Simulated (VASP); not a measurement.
# Where the states of YF₃ lie

YF₃, orthorhombic, space group Pnma (No. 62); a = 6.316 Å, b = 6.746 Å and c = 4.256 Å. Calculated in VASP with the LDA functional (a plane-wave cutoff of 520 eV and 8 × 7 × 11 k-points). The cell was relaxed with LDA. Zero is the top of the valence band.

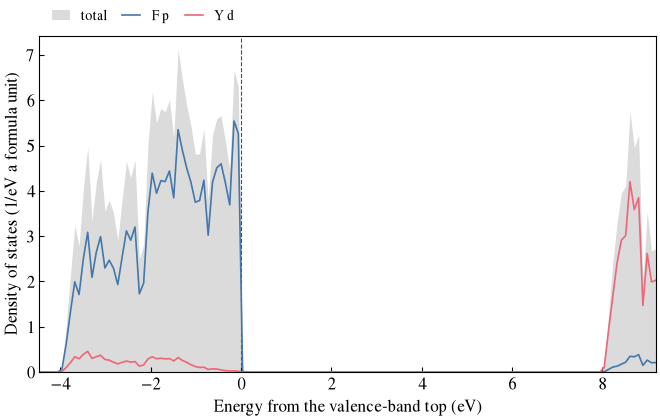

A gap of 8.05 eV parts the filled from the empty states on this mesh. The filled states reach without a break from zero down to about −4.0 eV and hold 18 electrons a formula unit; taken together they are mostly F p (about 75 %). The run's other 14 electrons a formula unit lie deeper. In the first eV above the gap the states are mostly Y d (about 75 %). LDA as a rule gives too small a gap, so the measured one is probably larger. The curves by orbital and the shares of the total count only what lies inside spheres round the atoms; the rest lies between them.

The run (VASP, SCF and DOS, LDA, YF3, 16 atoms, k-mesh 8×7×11, cutoff 520 eV) took 8.2 min on 2 MPI ranks of Intel Xeon 6975P-C (Granite Rapids), shared host.
